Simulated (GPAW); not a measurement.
**CdO (Monteponite): optical spectrum from first principles**

Aim: the dielectric function of CdO (Monteponite), and the optical constants that follow from it.

Program: GPAW 26.7.0. Level of theory: DFT, PBE, plane-wave PAW (GPAW data sets), scalar-relativistic, RPA, optical limit. Results are calculated unless marked as measured.

### 1. Starting point

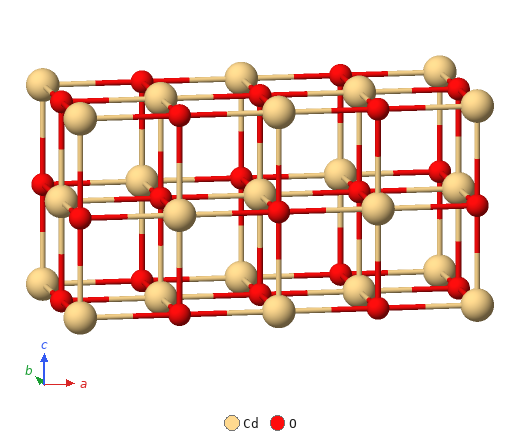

The cell as given, slightly off an axis (cadmium orange, oxygen red). 2×1×1 cells are drawn. This picture shows the conventional cell, with its axes. Some periodic images of atoms are drawn too.

As a file:

```cif
data_structure
_symmetry_space_group_name_H-M 'Fm-3m'
_symmetry_Int_Tables_number 225
_cell_length_a 4.6990
_cell_length_b 4.6990
_cell_length_c 4.6990
_cell_angle_alpha 90.000
_cell_angle_beta 90.000
_cell_angle_gamma 90.000
_cell_volume 103.76
loop_
_atom_site_label
_atom_site_type_symbol
_atom_site_symmetry_multiplicity
_atom_site_Wyckoff_symbol
_atom_site_fract_x
_atom_site_fract_y
_atom_site_fract_z
_atom_site_occupancy
Cd1 Cd 4 a 0.00000 0.00000 0.00000 1
O1 O 4 b 0.50000 0.00000 0.00000 1
```

### 2. Dielectric function, RPA

Transitions between filled and empty bands, summed over the zone, give the optical response, so mesh, band count and broadening shape it.

The induced potential is part of this response.

The input, df.py:

```python
from gpaw.response.df import DielectricFunction

df = DielectricFunction('full.gpw', frequencies={'type': 'nonlinear', 'domega0': 0.03, 'omega2': 8},
                        ecut=50,
                        eta=0.15,
                        nbands=24,
                        rate=0.05,
                        txt='df.txt')
for direction in ['x']:
    df.get_dielectric_function(xc='RPA', direction=direction, filename=f'df_{direction}.csv')
```

Launch:

```console
$ OMP_NUM_THREADS=1 python df.py
```

Numbers of over 12 decimals in the logs are rounded to 6 here.

What it wrote:

```text
Using integrator: PointIntegrator
NonLinearFrequencyDescriptor(from 0.000 to 58.501 eV, 485 points)
Nonperiodic BCs:  [False False False]
Using integrator: PointIntegrator
NonLinearFrequencyDescriptor(from 0.000 to 58.501 eV, 485 points)
Nonperiodic BCs:  [False False False]
Using integrator: PointIntegrator

Calculating chi0 body with:
    Ground state adapter containing:
    Number of spins: 1
    Number of kpoints: 2197
    Number of irreducible kpoints: 84
    Number of completely occupied states: 7
    Number of partially occupied states: 10

    Linear response parametrization:
    q_c: [0.0, 0.0, 0.0]
    Number of frequency points: 485
    Planewave cutoff: 50.0
    Number of bands: 24
    Number of planewaves: 15
    Broadening (eta): 0.15

Integrating chi0 body.

Symmetries of q_c:
    Direct symmetries (Uq -> q): 48
    Indirect symmetries (TUq -> q): 0
In total 48 allowed symmetries.

84 groups of equivalent kpoints. 96.176604% reduction.

Integral kind: spectral function

Calculating chi0 optical extensions with:
    Ground state adapter containing:
    Number of spins: 1
    Number of kpoints: 2197
    Number of irreducible kpoints: 84
    Number of completely occupied states: 7
    Number of partially occupied states: 10

    Linear response parametrization:
    Number of frequency points: 485
    Planewave cutoff: 50.0
    Number of bands: 24
    Number of planewaves: 15
    Broadening (eta): 0.15
Integrating chi0 head and wings.

Symmetries of q_c:
    Direct symmetries (Uq -> q): 48
    Indirect symmetries (TUq -> q): 0
In total 48 allowed symmetries.

84 groups of equivalent kpoints. 96.176604% reduction.

Integral kind: spectral function wings

Calculating drude chi0 with:
    Number of frequency points:485
    Plasma frequency decay rate: 0.05 eV

    Ground state adapter containing:
    Number of spins: 1
    Number of kpoints: 2197
    Number of irreducible kpoints: 84
    Number of completely occupied states: 7
    Number of partially occupied states: 10

Symmetries of q_c:
    Direct symmetries (Uq -> q): 48
    Indirect symmetries (TUq -> q): 0
In total 48 allowed symmetries.

84 groups of equivalent kpoints. 96.176604% reduction.

Integral kind: intraband
Plasma frequency:
[[1.06+0.j 0.  +0.j 0.  +0.j]
 [0.  +0.j 1.06+0.j 0.  -0.j]
 [0.  +0.j 0.  -0.j 1.06+0.j]]
```

Elapsed: 8.8 s, on 1 thread of Arm Neoverse V1, shared host; peak memory 0.22 GiB.

Some rows of df_x.csv (energy; Re and Im without local fields; Re and Im with them):

```text
0.000000, 457.909107, 0.000000, 457.820090, 0.000000
0.429336, 0.643824, 1.522868, 0.555798, 1.523176
0.878195, 5.447232, 0.372293, 5.361950, 0.373867
1.347938, 7.335931, 1.031239, 7.259774, 1.039803
1.840057, 6.791396, 2.161070, 6.708497, 2.184263
2.356191, 6.981493, 3.047638, 6.897448, 3.089138
2.898142, 5.721507, 2.367168, 5.599835, 2.401084
3.467895, 4.993943, 3.391637, 4.840487, 3.446939
4.067647, 4.711773, 4.161408, 4.518528, 4.211031
4.699832, 3.773724, 4.381666, 3.528149, 4.388239
5.367152, 3.407879, 3.223409, 3.117931, 3.173089
6.072622, 3.810532, 3.348983, 3.458710, 3.141235
6.819608, 1.011983, 4.023367, 0.925563, 3.935503
7.611886, 2.372356, 2.832297, 2.156741, 2.658294
8.453705, 1.245267, 3.729130, 1.325841, 3.549588
9.349861, 0.875705, 2.415311, 0.734318, 2.371355
10.305790, 2.360167, 2.823116, 2.128504, 2.480083
11.327680, 2.345147, 3.115687, 2.230214, 2.609518
12.422601, 0.051355, 3.402840, 0.402078, 3.298180
13.598673, -0.757382, 2.263747, -0.688600, 2.360364
```

The Im ε, E ∥ x has structure finer than the step of the table below, so its rows give means over 1 eV, whole bins alone (the curve runs from 0.305 to 14.0 eV). Peaks (eV: height): 2.6: 4.01, 3.2: 4.19, 4.3: 4.56, 6.6: 5.39, 8.3: 3.83, 8.9: 3.84, 11.8: 4.05.

Sum at mesh points, not converged in k. Im ε, E ∥ x against photon energy; means over each step:

```csv
photon energy (eV),"Im ε, E ∥ x"
1,0.707
2,2.51
3,3.51
4,4.13
5,3.84
6,3.71
7,3.69
8,3.17
9,3.08
10,2.16
11,2.58
12,3.63
13,3.22
```

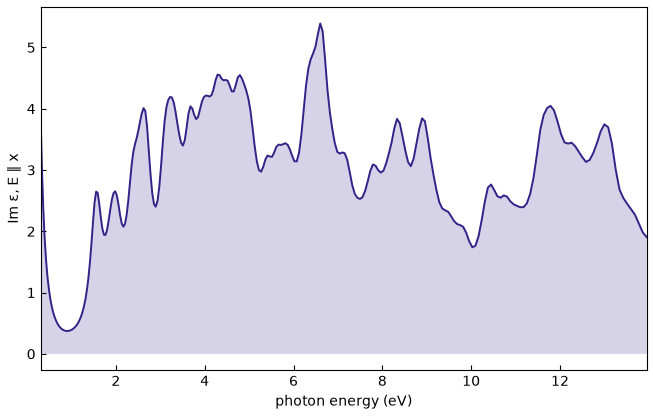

Im ε, E ∥ x, plotted against photon energy.

Values under 1 per cm are given as 1; sum at mesh points, not converged in k. The absorption coefficient, E ∥ x by photon energy:

```csv
photon energy (eV),"absorption coefficient, E ∥ x (1/cm)"
1,8175
2,1.0e5
3,1.7e5
4,3.6e5
5,5.5e5
6,4.9e5
7,7.5e5
8,7.1e5
9,1.1e6
10,6.7e5
11,9.0e5
12,1.5e6
13,1.8e6
```

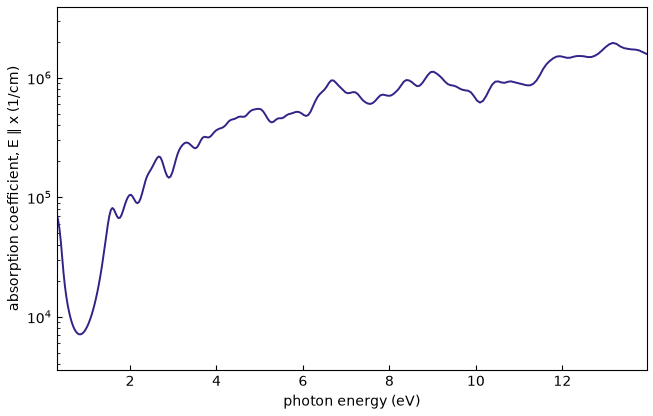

Absorption coefficient, E ∥ x, plotted against photon energy.

The loss function −Im 1/ε at q → 0, E ∥ x has structure finer than the step of the table below, so its rows give means over 0.5 eV, whole bins alone (the curve runs from 0.305 to 14.0 eV). Peaks (eV: height): 0.43: 0.579, 5.12: 0.204, 7.32: 0.296, 9.62: 0.385.

Sum at mesh points, not converged in k. The loss function −Im 1/ε at q → 0, E ∥ x by energy loss; means over each step:

```csv
energy loss (eV),"loss function −Im 1/ε at q → 0, E ∥ x"
1.0,0.0130
1.5,0.0358
2.0,0.0496
2.5,0.0701
3.0,0.0745
3.5,0.0968
4.0,0.107
4.5,0.132
5.0,0.177
5.5,0.161
6.0,0.149
6.5,0.157
7.0,0.257
7.5,0.256
8.0,0.217
8.5,0.241
9.0,0.281
9.5,0.380
10.0,0.324
10.5,0.264
11.0,0.277
11.5,0.211
12.0,0.260
12.5,0.301
13.0,0.278
13.5,0.370
```

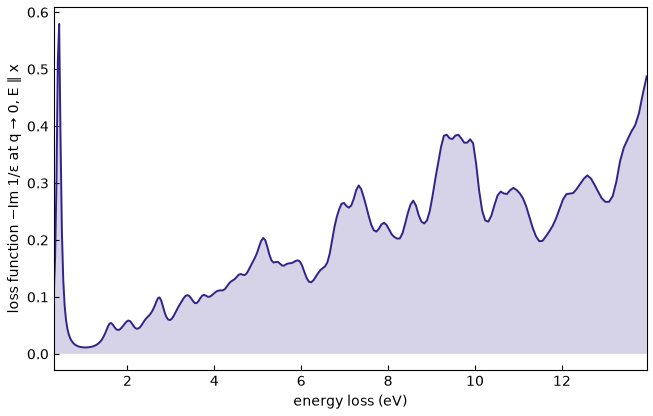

Loss function −Im 1/ε at q → 0, E ∥ x, plotted against energy loss.

The reflectivity at normal incidence, E ∥ x has structure finer than the step of the table below, so its rows give means over 1 eV, whole bins alone (the curve runs from 0.305 to 14.0 eV). Peaks (eV: height): 2.4: 22.9, 3.1: 23.0, 6.7: 26.9, 8.4: 20.5, 9.0: 22.8, 13.3: 32.8.

Sum at mesh points, not converged in k. Reflectivity at normal incidence, E ∥ x against photon energy; means over each step:

```csv
photon energy (eV),"reflectivity at normal incidence, E ∥ x (%)"
1,16.5
2,21.2
3,21.1
4,21.6
5,19.3
6,18.9
7,20.1
8,16.7
9,18.8
10,12.0
11,13.8
12,21.9
13,26.8
```

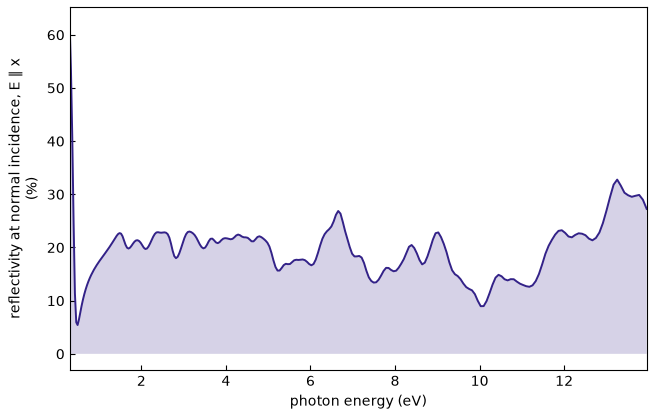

Reflectivity at normal incidence, E ∥ x against photon energy.

The Im ε, E ∥ x has structure finer than the step of the table below, so its rows give means over 0.5 eV, whole bins alone (the curve runs from 0.305 to 14.0 eV). Peaks (eV: height): without local fields 2.62: 3.95, 3.22: 4.13, 4.79: 4.55, 6.60: 5.62, 8.33: 4.14, 8.89: 3.95, 11.71: 4.61; with local fields 2.62: 4.01, 3.22: 4.19, 4.29: 4.56, 6.60: 5.39, 8.33: 3.83, 8.89: 3.84, 11.79: 4.05.

Sum at mesh points, not converged in k. Table of Im ε, E ∥ x by photon energy; means over each step:

```csv
photon energy (eV),without local fields,with local fields
1.0,0.439,0.442
1.5,1.80,1.82
2.0,2.28,2.30
2.5,3.39,3.44
3.0,3.18,3.22
3.5,3.73,3.79
4.0,4.07,4.12
4.5,4.41,4.44
5.0,3.94,3.92
5.5,3.32,3.24
6.0,3.59,3.40
6.5,5.17,4.90
7.0,3.59,3.48
7.5,2.85,2.71
8.0,3.42,3.13
8.5,3.63,3.43
9.0,3.42,3.37
9.5,2.35,2.28
10.0,2.12,1.93
10.5,2.94,2.60
11.0,2.85,2.46
11.5,3.93,3.32
12.0,3.96,3.69
12.5,3.36,3.26
13.0,3.45,3.52
13.5,2.39,2.50
```

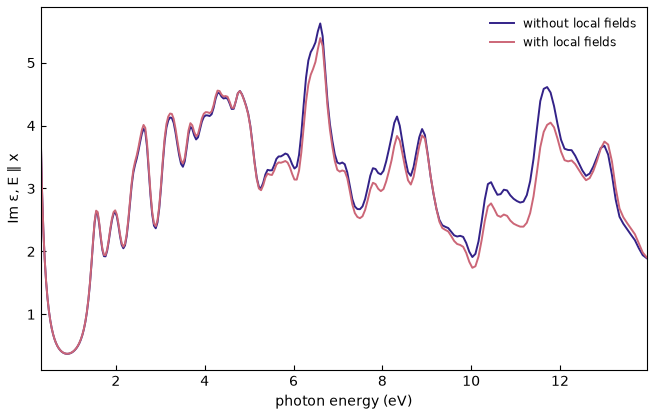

Im ε, E ∥ x, plotted against photon energy.

At chosen wavelengths:

```csv
wavelength (nm),n,k,R (%),1/α
800,2.68,0.489,22.2,130 nm
633,2.58,0.509,21.1,99 nm
532,2.69,0.538,22.6,79 nm
405,2.61,0.668,22.5,48 nm
365,2.32,0.800,20.4,36 nm
308,2.33,0.905,21.7,27 nm
193,2.11,1.154,23.3,13 nm
```

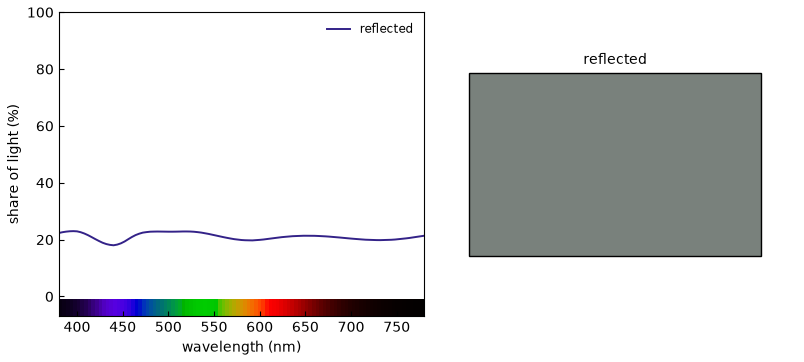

Light reflected across the visible range, with the colour that it makes of daylight (sRGB).

In reflection the computed colour is grey: x = 0.309, y = 0.339, luminous reflectivity 21 %.

### 3. Outcome

**Reading.** At this level (PBE, RPA) CdO is a metal. The mesh is too coarse to trust the carriers' weight, the reflectivity or the colour to better than tens of per cent. In reflection the computed colour is grey: x = 0.309, y = 0.339, luminous reflectivity 21 %. The carriers' damping of 0.05 eV is typed, not computed; it shapes the response at the lowest energies. In this version of GPAW the matrix elements of the optical limit are incomplete, which can lower ε − 1 by up to a tenth where first-row anions or d states rule, and shift it by more in d metals. GPAW's carrier term has the form −ωp²/(ω + i·rate)², which damps like twice the rate and fails at low energy, so the curves leave the lowest energies out. The sum runs over mesh points 0.18 Å⁻¹ apart with no interpolation, so peaks are partly noise of the mesh, and the Drude plasma energy, a sum over the Fermi surface, isn't converged.

[Machine, clock and banner lines and Python warnings are left out of the logs.]

[Logs are printed without paths, hosts, clocks, repeated set-up lines and the standing remarks that a program may print on its own settings, such as how far it seeks lower states.]

[Hosts, paths, dates, database ids (printed as entryN), source tags and the programs' standing remarks are cut or masked in the printed files.]
